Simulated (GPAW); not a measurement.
# Where CaSe has its plasmon

CaSe, cubic, space group Fm3̄m (No. 225), with a = 5.912 Å. The response was computed with LDA in GPAW, in the random-phase approximation with local fields, on a mesh of 16 × 16 × 16 k-points, with Lorentzian lines of 0.20 eV full width, widened afterwards by a Gaussian of 0.60 eV to dampen the ripples of the k-mesh.

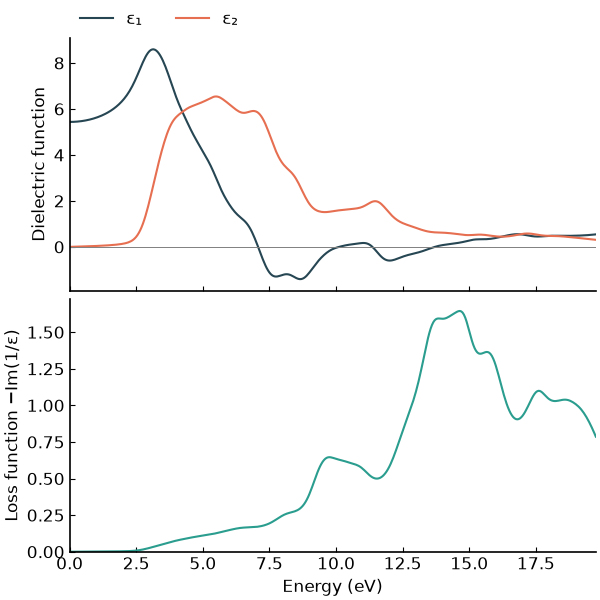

Up to 25 eV, where the spectrum ends, the loss function is highest at 14.7 eV. At the peak ε₁ is 0.19 and ε₂ 0.54. Smaller peaks lie at 9.8 and 17.6 eV.

All this is for vanishing momentum transfer.

Wall times in the study that this comes from, which may hold more runs than are used here (GPAW, LDA, CaSe, 2 atoms, cutoff 450 eV), all on 1 thread of Arm Neoverse V1, shared host:

| run | k-mesh | local-field cutoff | wall time |
| --- | --- | --- | --- |
| SCF | 7×7×7 | – | 6.1 s |
| states at fixed density | 16×16×16 | – | 3 min |
| dielectric function | 16×16×16 | 80 eV | 25 s |

Each time is that of one step. Some steps read the files of earlier runs, which need not all be listed here.
